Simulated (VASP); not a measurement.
# Neighbours in PtTe, shell by shell

PtTe, hexagonal, space group P6₃/mmc (No. 194), a = 4.179 Å and c = 5.475 Å. Cell and atoms were relaxed with PBEsol with D3(BJ) dispersion in VASP.

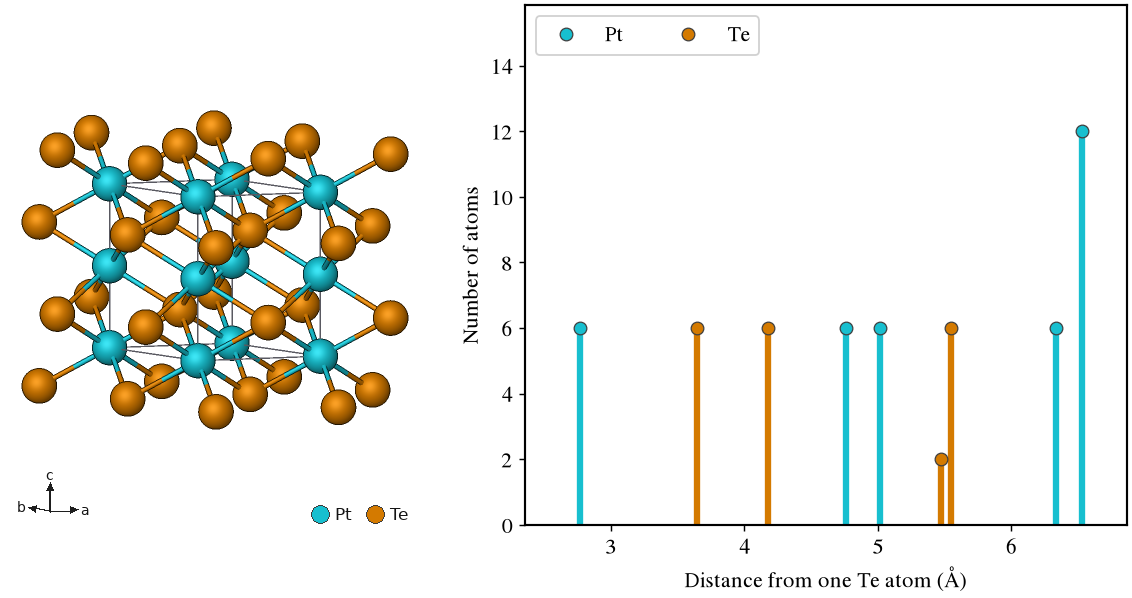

Counting outward from one Te, the atoms come in shells: 6 Pt at 2.77 Å, 6 Te at 3.65 Å, 6 Te at 4.18 Å and 6 Pt at 4.76 Å. These are the distances at which a pair distribution function of the crystal peaks. The nearest other Te atoms lie 3.65 Å away, 1.32 times as far as the first shell.

| distance (Å) | element | atoms |
| --- | --- | --- |
| 2.774 | Pt | 6 |
| 3.649 | Te | 6 |
| 4.179 | Te | 6 |
| 4.763 | Pt | 6 |
| 5.016 | Pt | 6 |
| 5.475 | Te | 2 |
| 5.548 | Te | 6 |
| 6.336 | Pt | 6 |
| 6.528 | Pt | 12 |

Cost of the run (VASP, cell relaxation, PBEsol+D3(BJ), TePt, 4 atoms, k-mesh 6×6×4, cutoff 520 eV): 93 s of wall time on 2 MPI ranks of AMD EPYC 7R43 (Zen 3), shared host.
